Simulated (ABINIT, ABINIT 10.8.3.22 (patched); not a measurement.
**LiBH4 (F-43m): RPA correlation energy against the basis**

Aim: the RPA correlation energy of LiBH4 (F-43m) as bands and response cutoff rise.

Program: ABINIT 10.8.3.22 (patched build). Level of theory: PBEsol and many-body steps on it, plane waves. Results are calculated unless marked as measured.

### Step 1. The starting structure

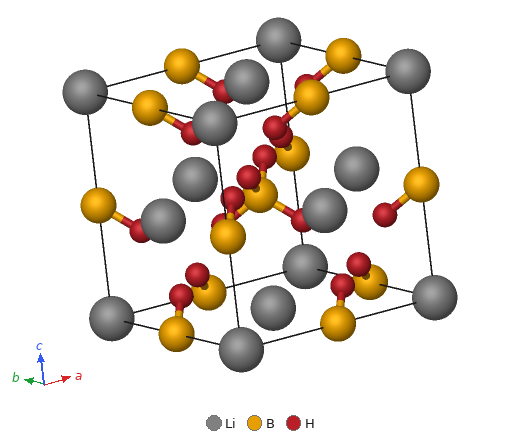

The starting structure, seen from a free direction (lithium grey, boron orange, hydrogen red). This picture shows the conventional cell, with its axes. Some periodic images of atoms are drawn too.

The cell and positions are those that the Materials Project relaxed with its own functionals (PBE, PBE+U or r2SCAN), kept fixed.

### Step 2. Empty states on the mesh, 4×4×4 mesh, 286 bands

This step: ABINIT 10.8.3.22 (patched build); DFT, PBEsol, plane waves, norm-conserving pseudopotentials.

The sums over transitions need many empty states on a uniform mesh; this step solves for them.

The input, run.abi:

```
acell 3*1.0 Angstrom
rprim 
  0.000000000000 2.855319000000 2.855319000000
  2.855319000000 0.000000000000 2.855319000000
  2.855319000000 2.855319000000 -0.000000000000
ntypat 3
znucl 3 5 1
natom 6
typat 1 2 3 3 3 3
xred 
  0.000000000000 0.000000000000 0.000000000000
  0.500000000000 0.500000000000 0.500000000000
  0.376786667500 0.376786667500 0.376786667500
  0.869639997500 0.376786667500 0.376786667500
  0.376786667500 0.376786667500 0.869639997500
  0.376786667500 0.869639997500 0.376786667500
pp_dirpath "pseudos"
pseudos "Li.upf, B.upf, H.upf"
ecut 34
ngkpt 4 4 4
nshiftk 1
shiftk 0 0 0
kptopt 1
chksymbreak 0
iscf -2
irdden 1
istwfk *1
nband 286
nbdbuf 26
tolwfr 1e-09
nstep 60
prtvol 0
indata_prefix "in"
outdata_prefix "out"
tmpdata_prefix "tmp"
```

Launch:

```console
abinit run.abi > log
```

Numbers of over 12 decimals in the logs are rounded to 6 here.

The log of the run:

```text
.Version 10.8.3.22 of ABINIT. v10.8.2 released Aug 2026.

 Symmetries : space group F-4 3 m (#216); Bravais cF (face-center cubic)
[... echo of the input left out ...]
== DATASET  1 ==================================================================
-   mpi_nproc: 1, omp_nthreads: -1 (-1 if OMP is not activated)

--- !DatasetInfo
iteration_state: {dtset: 1, }
dimensions: {natom: 6, nkpt: 8, mband: 286, nsppol: 1, nspinor: 1, nspden: 1, mpw: 2996, }
cutoff_energies: {ecut:  34.0, pawecutdg:  -1.0, }
electrons: {nelect:   1.00000000E+01, charge:   0.00000000E+00, occopt:   1.00000000E+00, tsmear:   1.00000000E-02, }

 Real(R)+Recip(G) space primitive vectors, cartesian coordinates (Bohr,Bohr^-1):
 R(1)=  0.0000000  5.3957709  5.3957709  G(1)= -0.0926652  0.0926652  0.0926652
 R(2)=  5.3957709  0.0000000  5.3957709  G(2)=  0.0926652 -0.0926652  0.0926652
 R(3)=  5.3957709  5.3957709  0.0000000  G(3)=  0.0926652  0.0926652 -0.0926652
 Unit cell volume ucvol=  3.1418866E+02 bohr^3
 Angles (23,13,12)=  6.00000000E+01  6.00000000E+01  6.00000000E+01 degrees

 getcut: wavevector=  0.0000  0.0000  0.0000  ngfft=  45  45  45
         ecut(hartree)=     34.000   => boxcut(ratio)=   2.19674

--- Pseudopotential description ------------------------------------------------
- Li Generated using ONCVPSP code by D. R. Hamann
-  3.00000   3.00000  180301                  znucl, zion, pspdat
12 -116133 1 -1 1944                          pspcod,pspxc,lmax,lloc,mmax
     nproj     2     2
  pspatm : epsatm=    2.60875052
         --- l  ekb(1:nproj) -->
             0   -4.855856   -1.482423
             1   -2.171544   -0.427615
 pspatm: atomic psp has been read  and splines computed

- B Generated using ONCVPSP code by D. R. Hamann
-  5.00000   3.00000  180301                  znucl, zion, pspdat
12 -116133 1 -1 1534                          pspcod,pspxc,lmax,lloc,mmax
     nproj     2     2
  pspatm : epsatm=    3.20154509
         --- l  ekb(1:nproj) -->
             0    8.466603    1.247630
[...]
pspatm: atomic psp has been read  and splines computed

- H Generated using ONCVPSP code by D. R. Hamann
-  1.00000   1.00000  180301                  znucl, zion, pspdat
12 -116133 1 -1 1180                          pspcod,pspxc,lmax,lloc,mmax
     nproj     2     1
  pspatm : epsatm=    0.35585368
         --- l  ekb(1:nproj) -->
[...]
1   -0.494138
 pspatm: atomic psp has been read  and splines computed

--------------------------------------------------------------------------------

================================================================================
 prteigrs : about to open file out_EIG
 Non-SCF case, kpt    1 (  0.00000  0.00000  0.00000), residuals and eigenvalues=
  1.23E-10  1.95E-10  1.98E-11  6.75E-11  3.84E-10  1.58E-10  6.07E-11  5.75E-11
  7.49E-10  2.72E-10  4.55E-11  1.10E-10  3.28E-10  1.34E-10  5.43E-10  2.93E-10
  7.10E-11  4.21E-11  6.26E-10  9.01E-11  2.19E-10  5.73E-10  2.22E-11  1.92E-10
[...]
4.35E-07  3.38E-06  3.04E-07  1.05E-04  1.96E-04  5.64E-03
 -1.6750E+00 -3.5746E-01 -7.0892E-02 -7.0892E-02 -7.0892E-02  1.9439E-01
  2.5260E-01  2.5260E-01  2.5260E-01  3.2405E-01  3.8658E-01  3.8658E-01
[...]
6.4891E+00  6.5773E+00  6.5773E+00  6.5819E+00  6.5819E+00  6.5819E+00
  6.5896E+00  6.7424E+00  6.7425E+00  6.7454E+00
 prteigrs : prtvol=0 or 1, do not print more k-points.

--- !ResultsGS
iteration_state: {dtset: 1, }
comment   : Summary of ground state results
lattice_vectors:
- [  0.0000000,   5.3957709,   5.3957709, ]
- [  5.3957709,   0.0000000,   5.3957709, ]
- [  5.3957709,   5.3957709,  -0.0000000, ]
lattice_lengths: [   7.63077,    7.63077,    7.63077, ]
lattice_angles: [ 60.000,  60.000,  60.000, ] # degrees, (23, 13, 12)
lattice_volume:   3.1418866E+02
convergence: {deltae:  0.000E+00, res2:  0.000E+00, residm:  9.970E-10, diffor:  0.000E+00, }
etotal    :  -1.24486064E+01
entropy   :   0.00000000E+00
fermie    :  -7.08920318E-02
cartesian_stress_tensor: null
pressure_GPa: null
xred      :
- [  0.0000E+00,   0.0000E+00,   0.0000E+00, Li]
- [  5.0000E-01,   5.0000E-01,   5.0000E-01,  B]
- [  3.7679E-01,   3.7679E-01,   3.7679E-01,  H]
- [  8.6964E-01,   3.7679E-01,   3.7679E-01,  H]
- [  3.7679E-01,   3.7679E-01,   8.6964E-01,  H]
- [  3.7679E-01,   8.6964E-01,   3.7679E-01,  H]
cartesian_forces: null
force_length_stats: {min: null, max: null, mean: null, }

 Integrated electronic density in atomic spheres:
 ------------------------------------------------
 Atom  Sphere_radius  Integrated_density
[...]
================================================================================

 ----iterations are completed or convergence reached----

 Mean square residual over all n,k,spin=   34.745E-11; max=  99.703E-11
 reduced coordinates (array xred) for    6 atoms
[...]
0.376786667500      0.376786667500      0.869639997500
       0.376786667500      0.869639997500      0.376786667500

 cartesian coordinates (angstrom) at end:
    1      0.000000     0.000000     0.000000
    2      2.855319     2.855319     2.855319
    3      2.151692     2.151692     2.151692
    4      2.151692     3.558946     3.558946
    5      3.558946     3.558946     2.151692
    6      3.558946     2.151692     3.558946
 length scales=  1.889726125908  1.889726125908  1.889726125908 bohr
              =  1.000000000000  1.000000000000  1.000000000000 angstroms
 prteigrs : about to open file out_EIG
 Eigenvalues (hartree) for nkpt=   8  k points:
 kpt#   1, nband=286, wtk=  0.01563, kpt=  0.0000  0.0000  0.0000 (reduced coord)
[...]
6.39521    6.43258    6.43258    6.43258    6.46724    6.46724    6.46724    6.46952
   6.46952    6.46952    6.48909    6.48909    6.48909    6.57728    6.57728    6.58187
   6.58187    6.58187    6.58957    6.74241    6.74253    6.74537
 prteigrs : prtvol=0 or 1, do not print more k-points.

== END DATASET(S) ==============================================================
================================================================================

 -outvars: echo values of variables after computation  --------
            nband         286
             nkpt           8
          spgroup         216
 [... the other variables as echoed above ...]

 Calculation completed.
```

Wall time 6 min (1 MPI rank of Arm Neoverse V1, shared host); peak memory 0.17 GiB.

Numbers from this step:

- gap: 5.992 eV
- k of the valence top: 0, 0, 0
- k of the conduction bottom: 0.5, 0, 0
- least direct gap: 6.297 eV
- k points computed: 8
- lowest point of the top converged band, above the valence top: 172.8704 eV

On this mesh the gap is 5.992 eV.

The density comes from a self-consistent run that is not shown.

### Step 3. RPA energy: 4×4×4 mesh, 46 bands, screening to 65.3 eV

The RPA dielectric matrix is built and inverted for each q.

This step: RPA screening on PBEsol, plane waves, norm-conserving pseudopotentials.

Changes to run.abi since step 2:

```diff
@@ -24,10 +24,15 @@
 chksymbreak 0
-iscf -2
-irdden 1
 istwfk *1
-nband 286
-nbdbuf 26
-tolwfr 1e-09
-nstep 60
-prtvol 0
+occopt 1
+irdwfk 1
+optdriver 3
+nband 46
+ecuteps 2.4
+inclvkb 2
+awtr 1
+symchi 1
+gwcalctyp 1
+nfreqre 0
+nfreqim 8
+gwrpacorr 1
 indata_prefix "in"
```

Launch:

```console
abinit run.abi > log
```

The log of the run:

```text
.Version 10.8.3.22 of ABINIT. v10.8.2 released Aug 2026.

 Symmetries : space group F-4 3 m (#216); Bravais cF (face-center cubic)
[... echo of the input left out ...]
== DATASET  1 ==================================================================
-   mpi_nproc: 1, omp_nthreads: -1 (-1 if OMP is not activated)

--- !DatasetInfo
iteration_state: {dtset: 1, }
dimensions: {natom: 6, nkpt: 8, mband: 46, nsppol: 1, nspinor: 1, nspden: 1, mpw: 2996, }
cutoff_energies: {ecut:  34.0, pawecutdg:  -1.0, }
electrons: {nelect:   1.00000000E+01, charge:   0.00000000E+00, occopt:   1.00000000E+00, tsmear:   1.00000000E-02, }

 SCREENING: Calculation of the susceptibility and dielectric matrices

 Based on a program developped by R.W. Godby, V. Olevano, G. Onida, and L. Reining.
 Incorporated in ABINIT by V. Olevano, G.-M. Rignanese, and M. Torrent.
.Using double precision arithmetic ; gwpc =  8

[... cell and pseudopotentials left out ...]
--------------------------------------------------------------------------------

 ==== K-mesh for the wavefunctions ====
 Number of points in the irreducible wedge :     8
[... list of points left out ...]
 Together with 24 symmetry operations and time-reversal symmetry
 yields    64 points in the full Brillouin Zone.

 ==== Q-mesh for the screening function ====
 Number of points in the irreducible wedge :     8
[... list of points left out ...]
 Together with 24 symmetry operations and time-reversal symmetry
 yields    64 points in the full Brillouin Zone.

 setmesh: FFT mesh size selected  =    25x   25x   25
          total number of points  =        15625

 vcoul_init : cutoff-mode = AUXILIARY_FUNCTION
 q-points for optical limit:   1
     1)      0.000010    0.000020    0.000030

- screening: taking advantage of time-reversal symmetry
- Maximum band index for partially occupied states nbvw = 5
- Remaining bands to be divided among processors   nbcw = 41
- Number of bands treated by each node ~41

 Number of electrons calculated from density =   10.0000; Expected =   10.0000
 average of density, n =  0.031828
 r_s =    1.9575
 omega_plasma =   17.2092 [eV]

 calculating chi0 at frequencies [eV] :
  1    0.000000E+00    0.000000E+00
  2    0.000000E+00    1.343289E+03
  3    0.000000E+00    2.404413E+02
[...]
8    0.000000E+00    3.079585E+00
  9    0.000000E+00    5.512287E-01

--------------------------------------------------------------------------------
  q-point number  1        q = ( 0.000000, 0.000000, 0.000000) [r.l.u.]
--------------------------------------------------------------------------------
[... chi0 elements left out ...]
  [... further frequencies ...]

 For q-point:  0.000010 0.000020 0.000030
  dielectric constant =   2.9149
  dielectric constant without local fields =   3.2673

  Average fulfillment of the sum rule on Im[epsilon] for q-point    1 :     68.86  [%]
[... wings left out ...]
  q-point number  2        q = ( 0.250000, 0.000000, 0.000000) [r.l.u.]
--------------------------------------------------------------------------------
[... chi0 elements left out ...]
  [... further frequencies ...]

  Average fulfillment of the sum rule on Im[epsilon] for q-point    2 :     82.04  [%]

 [... 6 further q-points ...]
```

It took 12 s on 1 MPI rank; peak memory 0.17 GiB.

This step gave:

```
ε∞ with local fields, on this mesh, along the program's q direction : 2.915
the same without local fields                                       : 3.267
plasma frequency                                                    : 17.21 eV
plane waves in the screening matrix                                 : 59
RPA correlation energy                                              : -6.753 eV
```

Local fields lower ε∞ by 11 %. On a Γ-centred mesh this coarse the value itself is usually too large, while a short band sum pulls it down.

### Step 4. RPA energy: 4×4×4 mesh, 95 bands, screening to 108.8 eV

Changes to run.abi since step 3:

```diff
@@ -28,4 +28,4 @@
 optdriver 3
-nband 46
-ecuteps 2.4
+nband 95
+ecuteps 4
 inclvkb 2
```

Launch:

```console
abinit run.abi > log
```

The log of the run:

```text
.Version 10.8.3.22 of ABINIT. v10.8.2 released Aug 2026.

 Symmetries : space group F-4 3 m (#216); Bravais cF (face-center cubic)
[... echo of the input left out ...]
== DATASET  1 ==================================================================
-   mpi_nproc: 1, omp_nthreads: -1 (-1 if OMP is not activated)

--- !DatasetInfo
iteration_state: {dtset: 1, }
dimensions: {natom: 6, nkpt: 8, mband: 95, nsppol: 1, nspinor: 1, nspden: 1, mpw: 2996, }
cutoff_energies: {ecut:  34.0, pawecutdg:  -1.0, }
electrons: {nelect:   1.00000000E+01, charge:   0.00000000E+00, occopt:   1.00000000E+00, tsmear:   1.00000000E-02, }

 SCREENING: Calculation of the susceptibility and dielectric matrices

 Based on a program developped by R.W. Godby, V. Olevano, G. Onida, and L. Reining.
 Incorporated in ABINIT by V. Olevano, G.-M. Rignanese, and M. Torrent.
.Using double precision arithmetic ; gwpc =  8

[... cell and pseudopotentials left out ...]
--------------------------------------------------------------------------------

 ==== K-mesh for the wavefunctions ====
 Number of points in the irreducible wedge :     8
[...]
- Number of bands treated by each node ~90

 Number of electrons calculated from density =   10.0000; Expected =   10.0000
 average of density, n =  0.031828
 r_s =    1.9575
 omega_plasma =   17.2092 [eV]

 calculating chi0 at frequencies [eV] :
  1    0.000000E+00    0.000000E+00
  2    0.000000E+00    1.343289E+03
  3    0.000000E+00    2.404413E+02
[...]
8    0.000000E+00    3.079585E+00
  9    0.000000E+00    5.512287E-01

--------------------------------------------------------------------------------
  q-point number  1        q = ( 0.000000, 0.000000, 0.000000) [r.l.u.]
--------------------------------------------------------------------------------
[... chi0 elements left out ...]
  [... further frequencies ...]

 For q-point:  0.000010 0.000020 0.000030
  dielectric constant =   2.9046
  dielectric constant without local fields =   3.2698

  Average fulfillment of the sum rule on Im[epsilon] for q-point    1 :     85.19  [%]
[... wings left out ...]
  q-point number  2        q = ( 0.250000, 0.000000, 0.000000) [r.l.u.]
--------------------------------------------------------------------------------
[... chi0 elements left out ...]
  [... further frequencies ...]

  Average fulfillment of the sum rule on Im[epsilon] for q-point    2 :     91.49  [%]

 [... 6 further q-points ...]
```

Wall time 37 s (1 MPI rank); peak memory 0.33 GiB.

This step gave:

* ε∞ with local fields, on this mesh, along the program's q direction: 2.905
* the same without local fields: 3.270
* plasma frequency: 17.21 eV
* plane waves in the screening matrix: 113
* RPA correlation energy: -8.633 eV

(Continued in part 2 of 2.)

[Paths, hosts, dates, memory and timing lines, banners, echoed tables and standing remarks are left out of the program output.]

[Logs are printed without paths, hosts, clocks, repeated set-up lines and the standing remarks that a program may print on its own settings, such as how far it seeks lower states.]

[Runs of the session that timed out or met a known fault of the program may be left out.]

[Hosts, paths, dates, database ids (printed as entryN), source tags and the programs' standing remarks are cut or masked in the printed files.]

[G0W0 gaps are taken among the corrected bands and points alone; a level outside them can change the order at an edge.]

[Where the unnamed code stands beside ABINIT at settings called matched, ABINIT's density can come from a denser mesh and the files from another edition; pairs whose starting gaps differed by over 0.03 eV were left out, so agreement reads better than it is.]
